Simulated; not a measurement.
**Searching the electronic states of ScCuO2**

Aim: see which self-consistent states ScCuO2 reaches from different starts at one fixed geometry, and which of them is lowest. The cell (8 atoms) is ScCuO$_{2}$ in the measured crystal structure (space group P6_3/mmc). Source: COD entry 4000164; the sample's temperature and pressure aren't taken into account.

The COD cell was measured well above room temperature, so it is larger than a cold one.

Program: an electronic-structure code. Level of theory: DFT PBE+U, PAW, plane waves, scalar-relativistic; U − J = 4 eV on Cu d. These are calculated values, not measurements.

## 1. The starting structure

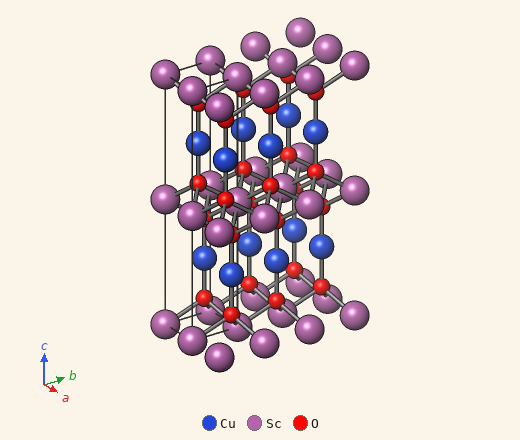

The starting structure, seen slightly off an axis (copper blue, scandium pink, oxygen red). 2×3×1 cells are drawn. Atoms on the faces are drawn again on the opposite ones.

Coordinates:

```
Cu Sc O
1.0
     3.22750    0.00000    0.00000
    -1.61375    2.79510    0.00000
     0.00000    0.00000   11.41300
Cu Sc O
2 2 4
Direct
  0.33333 0.66667 0.25000
  0.66667 0.33333 0.75000
  0.00000 0.00000 0.00000
  0.00000 0.00000 0.50000
  0.33333 0.66667 0.08969
  0.66667 0.33333 0.58969
  0.33333 0.66667 0.41031
  0.66667 0.33333 0.91031
```

Atoms are counted from 1 in the order of input.yaml (O8 and so on).

First come: parallel moments, plain SCF; opposed moments +-, plain SCF; no spin polarisation; spin on, no moments given (the program may seed its own), plain SCF. What is tried next depends on their ends.

“Plain SCF” means no search for lower states. Ends within 0.2 meV/atom and 0.1 μB count as one state.

Moments by site are taken inside atomic spheres; the rest lies between them.

## 2. Parallel moments, plain SCF

input.yaml reads:

```yaml
crystal:
  lattice:
    - [3.2275013, 0.0, 0.0]
    - [-1.61375065, 2.79509812, 0.0]
    - [0.0, 0.0, 11.413]
  atoms:
    - { symbol: Cu, position: [0.33333333, 0.66666667, 0.25], spin: 1.0 }
    - { symbol: Cu, position: [0.66666667, 0.33333333, 0.75], spin: 1.0 }
    - { symbol: Sc, position: [0.0, 0.0, 0.0] }
    - { symbol: Sc, position: [0.0, 0.0, 0.5] }
    - { symbol: O, position: [0.33333333, 0.66666667, 0.08969] }
    - { symbol: O, position: [0.66666667, 0.33333333, 0.58969] }
    - { symbol: O, position: [0.33333333, 0.66666667, 0.41031] }
    - { symbol: O, position: [0.66666667, 0.33333333, 0.91031] }
magnetization:
  spin_polarized: true
hamiltonian:
  xc: pbe
  pseudopotentials: { kind: paw }
  hubbard: { sites: [{ species: Cu, l: d, u_eff: 4.0 }] }
basis:
  ecutwfc: 420
kpoints:
  mp_grid: { grid: [7, 7, 2] }
scf:
  occupations: { method: gaussian, width: 0.1 }
  lower_state_search: "off"
output:
  forces: true
  stress: true
```

Output, cut to the lines that bear on the results:

```text
Cu: projections on atomic orbitals take those of the free atom [Ne] 3s2 3p6 3d10 4s1, of charge +0.00 (hamiltonian.pseudopotentials.projection_atoms); the dataset's partial waves leave at most 2.0e-6 of an orbital's norm unspanned inside its sphere
Sc: projections on atomic orbitals take those of the free atom [Ne] 3s2 3p6 3d1 4s2, of charge +0.00 (hamiltonian.pseudopotentials.projection_atoms); the dataset's partial waves leave at most 3.7e-7 of an orbital's norm unspanned inside its sphere
O: projections on atomic orbitals take those of the free atom [He] 2s2 2p4, of charge +0.00 (hamiltonian.pseudopotentials.projection_atoms); the dataset's partial waves leave at most 1.9e-8 of an orbital's norm unspanned inside its sphere
[...]
Pseudopotentials: kind: paw
Pseudopotential: Cu, paw, valence charge 19, recommended cutoff 420 eV (normal), Cu.paw
Pseudopotential: Sc, paw, valence charge 11, recommended cutoff 420 eV (normal), Sc.paw
Pseudopotential: O, paw, valence charge 6, recommended cutoff 420 eV (normal), O.paw
Functional definition: PBE
[...]
Crystal: 8 atoms, lattice volume = 102.959 Å³
Basis set: ecut = 420 eV, 2031 PW (Γ), exchange–correlation on 48×48×160 points (8 copies of the dense FFT grid, shifted against one another)
Bands: 52, of which v1, the nominal top of the filled ones, is band 42 counted from 1 (41 counted from 0)
Symmetry: 24 space group operations
Space group: P63/mmc (ITA 194), of the structure as read, at distance tolerance 4.7e-5 Å
[...]
spin-set hold released at iteration 8 (site moments contracting): the magnetisation degrees of freedom join the quasi-Newton model from the next iteration; the mixer history was flushed
[...]
SCF iter  17: F=-19799.667083 eV  HF=-19799.667083 eV  |F-HF|=1.09e-11  |Δ(HF+E_count)|=  7.93e-10  Δρ=1.15e-7 (↑9.96e-8 ↓1.15e-7)  dr2=5.56e-11  dr2_m=3.19e-12  M=0.000 μB ∫|m|=0.000 μB  ethr=2.07e-12  ⟨swp⟩=1.0  Hψ=4067  notcnv=0
WARN: the starting moments were not kept: the SCF closed with an absolute magnetisation of 2.1e-6 μB, where they sum to 2 μB in size (2 sites). That is at most 0.1 of that sum. Measured as dr2_m measures the in/out step, that magnetisation stands 7.0e-13 eV from none, at or under the [...]
SCF converged after 17 iterations
Magnetization: 0.0000 μB (42.0000 up, 42.0000 down)
Absolute magnetization: 0.0000 μB (∫|ρ↑−ρ↓|, with the PAW one-centre terms)
Spin contamination: 0.0000 ħ² per cell (⟨S²⟩ above its minimum at these occupations)
[...]
Free energy (F): -19799.667083 eV
[...]
E sigma→0 (E₀):  -19799.667083 eV
Fermi energy:    10.189436 eV
[...]
--- Forces (eV/Å), atoms counted from 1 ---
  atom   1  Cu    -0.00000000    -0.00000000     0.00000000
  atom   2  Cu    -0.00000000     0.00000000     0.00000000
  atom   3  Sc    -0.00000000     0.00000000    -0.00000000
  atom   4  Sc    -0.00000000     0.00000000     0.00000000
  atom   5  O     -0.00000000    -0.00000000    -0.45236099
  atom   6  O     -0.00000000     0.00000000    -0.45236099
  atom   7  O     -0.00000000    -0.00000000     0.45236099
  atom   8  O      0.00000000     0.00000000     0.45236099
[...]
--- Stress (GPa, compression-positive) ---
        1.050125       0.000000      -0.000000
        0.000000       1.050125       0.000000
       -0.000000       0.000000       5.642819
  P = ⅓ Tr σ = 2.5810 GPa (25.810 kbar)
Occupation matrices written to <dir>
```

Wall time 7.8 s (2 threads of an x86-64 CPU, shared host); peak memory 0.61 GiB.

End: non-magnetic, a gap of 3.05 eV on the k-mesh.

## 3. Opposed moments +-, plain SCF

input.yaml: that of step 2 with these lines changed.

```diff
@@ -7,3 +7,3 @@
     - { symbol: Cu, position: [0.33333333, 0.66666667, 0.25], spin: 1.0 }
-    - { symbol: Cu, position: [0.66666667, 0.33333333, 0.75], spin: 1.0 }
+    - { symbol: Cu, position: [0.66666667, 0.33333333, 0.75], spin: -1.0 }
     - { symbol: Sc, position: [0.0, 0.0, 0.0] }
```

Output, cut to the lines that bear on the results:

```text
[... 16 lines as in an earlier run ...]
Symmetry: 12 space group operations
Space group: P-6m2 (ITA 187), of the structure as read, at distance tolerance 4.7e-5 Å
Magnetic group: BNS 194.267 (UNI 1497), of the structure as read, at distance tolerance 4.7e-5 Å
k-points: 16 of 98 (time reversal used)
[... 8 lines as in an earlier run ...]
Starting moments: Σ|m| = 2 μB on 2 of 8 sites
Starting magnetic order: antiferromagnet; an inversion exchanges its spin sublattices: spin-degenerate at every k-point
[... 2 lines as in an earlier run ...]
[...]
SCF iter   1: F=—  HF=-19799.141209 eV  |F-HF|=—  |Δ(HF+E_count)|=         —  Δρ=6.85e-2 (↑6.85e-2 ↓6.85e-2)  dr2=2.26e0  dr2_m=3.71e0  M=0.000 μB ∫|m|=0.285 μB  β_m=0.30  ethr=2.67e-3  ⟨swp⟩=1.0  Hψ=7100  notcnv=0
[...]
[... 1 line as in an earlier run ...]
[...]
spin-set hold released at iteration 8 (site moments contracting): the magnetisation degrees of freedom join the quasi-Newton model from the next iteration; the mixer history was flushed
[...]
SCF iter  17: F=-19799.667083 eV  HF=-19799.667083 eV  |F-HF|=7.28e-12  |Δ(HF+E_count)|=  5.78e-10  Δρ=1.34e-7 (↑1.34e-7 ↓1.18e-7)  dr2=6.73e-11  dr2_m=2.71e-12  M=0.000 μB ∫|m|=0.000 μB  ethr=2.15e-12  ⟨swp⟩=1.0  Hψ=4076  notcnv=0
WARN: the starting moments were not kept: the SCF closed with an absolute magnetisation of 1.6e-6 μB, where they sum to 2 μB in size (2 sites). That is at most 0.1 of that sum. Measured as dr2_m measures the in/out step, that magnetisation stands 5.2e-13 eV from none, at or under the [...]
SCF converged after 17 iterations
Magnetization: 0.0000 μB (42.0000 up, 42.0000 down)
Absolute magnetization: 0.0000 μB (∫|ρ↑−ρ↓|, with the PAW one-centre terms)
Spin contamination: 0.0000 ħ² per cell (⟨S²⟩ above its minimum at these occupations)
[...]
Free energy (F): -19799.667083 eV
[...]
E sigma→0 (E₀):  -19799.667083 eV
Fermi energy:    10.189436 eV
[... 32 lines left out: energy terms, forces, stress ...]
Occupation matrices written to <dir>
```

Run time: 13 s. Hardware: 2 threads of an x86-64 CPU, shared host; peak memory 0.54 GiB.

The run ends in the same state as step 2 (non-magnetic); it took 17 iterations.

## 4. No spin polarisation

input.yaml: that of step 3 with these lines changed.

```diff
@@ -6,4 +6,4 @@
   atoms:
-    - { symbol: Cu, position: [0.33333333, 0.66666667, 0.25], spin: 1.0 }
-    - { symbol: Cu, position: [0.66666667, 0.33333333, 0.75], spin: -1.0 }
+    - { symbol: Cu, position: [0.33333333, 0.66666667, 0.25] }
+    - { symbol: Cu, position: [0.66666667, 0.33333333, 0.75] }
     - { symbol: Sc, position: [0.0, 0.0, 0.0] }
@@ -14,4 +14,2 @@
     - { symbol: O, position: [0.66666667, 0.33333333, 0.91031] }
-magnetization:
-  spin_polarized: true
 hamiltonian:
```

Output, cut to the lines that bear on the results:

```text
[... 15 lines as in an earlier run ...]
Bands: 50, of which v1, the nominal top of the filled ones, is band 42 counted from 1 (41 counted from 0)
[... 10 lines as in an earlier run ...]
[...]
[... 2 lines as in an earlier run ...]
[...]
SCF iter   1: F=—  HF=-19799.774287 eV  |F-HF|=—  |Δ(HF+E_count)|=         —  Δρ=5.57e-2  dr2=2.56e0  ethr=3.04e-3  ⟨swp⟩=1.0  Hψ=3356  notcnv=0
[...]
SCF iter  10: F=-19799.667083 eV  HF=-19799.667083 eV  |F-HF|=1.52e-8  |Δ(HF+E_count)|=   3.19e-7  Δρ=4.19e-6  dr2=2.57e-8  ethr=1.19e-10  ⟨swp⟩=2.8  Hψ=2957  notcnv=0
[...]
SCF converged after 10 iterations
Free energy (F): -19799.667083 eV
[...]
E sigma→0 (E₀):  -19799.667083 eV
Fermi energy:    10.189442 eV
[... 32 lines left out: energy terms, forces, stress ...]
Occupation matrices written to <dir>
```

It took 3.4 s on 2 threads of an x86-64 CPU, shared host; peak memory 0.55 GiB.

The run ends in the same state as step 2 (non-magnetic); it took 10 iterations.

## 5. Spin on, no moments given (the program may seed its own), plain SCF

input.yaml: that of step 4 with these lines changed.

```diff
@@ -28 +28,3 @@
   stress: true
+magnetization:
+  spin_polarized: true
```

Output, cut to the lines that bear on the results:

```text
[... 3 lines as in an earlier run ...]
band count auto-derived: 52 (N_el = 84.0; filled up to band 42; 51 by the electrons, moments and atoms)
[... 26 lines as in an earlier run ...]
[...]
SCF iter   1: F=—  HF=-19799.695869 eV  |F-HF|=—  |Δ(HF+E_count)|=         —  Δρ=2.82e-2 (↑2.82e-2 ↓2.82e-2)  dr2=2.37e0  dr2_m=0.00e0  M=0.000 μB ∫|m|=0.000 μB  β_m=0.30  ethr=2.81e-3  ⟨swp⟩=1.0  Hψ=3511  notcnv=0
[...]
[... 1 line as in an earlier run ...]
[...]
SCF iter  15: F=-19799.667083 eV  HF=-19799.667083 eV  |F-HF|=1.17e-8  |Δ(HF+E_count)|=   2.99e-9  Δρ=1.84e-6 (↑1.84e-6 ↓1.84e-6)  dr2=1.01e-8  dr2_m=0.00e0  M=0.000 μB ∫|m|=0.000 μB  ethr=2.53e-12  ⟨swp⟩=1.1  Hψ=2371  notcnv=0
[...]
SCF converged after 15 iterations
an eigenvalue changed by more than its tolerance at an iteration that met the thresholds in force, so the SCF went on 2 times, its first undamped step at iteration 14: the last check found none over its tolerance
Magnetization: 0.0000 μB (42.0000 up, 42.0000 down)
Absolute magnetization: 0.0000 μB (∫|ρ↑−ρ↓|)
Spin contamination: 0.0000 ħ² per cell (⟨S²⟩ above its minimum at these occupations)
Per-site moments (μB) at R_I (Å): [(0.0, 0.754717437375), (0.0, 0.7547174373749996), (0.0, 0.8769945280288814), (0.0, 0.8769945280288814), (0.0, 0.7547174373750001), (0.0, 0.7547174373750003), (0.0, 0.754717437375), (0.0, 0.7547174373749996)]
Free energy (F): -19799.667083 eV
[...]
E sigma→0 (E₀):  -19799.667083 eV
Fermi energy:    10.189408 eV
[... 32 lines left out: energy terms, forces, stress ...]
Occupation matrices written to <dir>
```

Wall time 5.8 s (2 threads of an x86-64 CPU, shared host); peak memory 0.59 GiB.

Nothing new: the 15 iterations lead to the state found in step 2 (non-magnetic).

[end of part 1 of 2]
